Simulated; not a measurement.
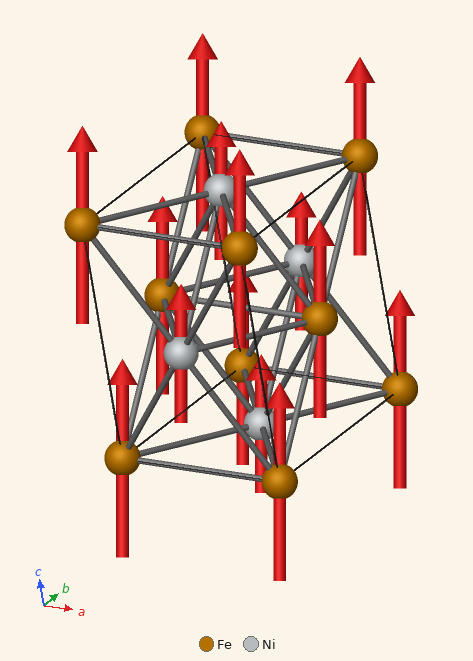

Drawn in the ball-and-stick manner and seen slightly off an axis. Thin lines show the cell (the run's own, in a reduced setting), with boundary atoms drawn in all their periodic places. Arrows are the site magnetic moments above 0.25 μB; longer means larger, and red and blue are up and down (without spin-orbit coupling the axis itself is arbitrary).

This is the state reached for FeNi. Theory: DFT LDA, scalar-relativistic, plane waves, PAW. Numerical settings: a kinetic-energy cutoff of 420 eV, k-points about 0.18 Å⁻¹ apart, Gaussian smearing of 0.05 eV, collinear spins.

> Read the magnetic state from the picture.

Ferromagnetic (within this cell). Site moments: 2 Fe +2.6 μB and 2 Ni +0.7 μB. The net spin moment of the whole cell is 6.4 μB.

Origin of the cell: a structure as deposited in the Crystallography Open Database. Earlier steps of the study may have refined or changed the cell and positions. The program was used for an electronic-structure calculation on it.

At this level of theory the cell isn't at rest (stretched, at -20 GPa), so its distances can differ from those at equilibrium, the more so the softer the solid, and its magnetic state may change on relaxation.

Time and hardware: the LDA single point behind this (4 atoms in its input) took 61 s of wall time on 4 threads of Arm Neoverse V1, with a peak memory of 1.5 GiB. Command: `dft run input.yaml --threads 4 --pin off --max-ram 9216MiB --backend cpu --events-out ev --progress --plain --runs-dir out`. The host was shared with other jobs. The program was a development build.
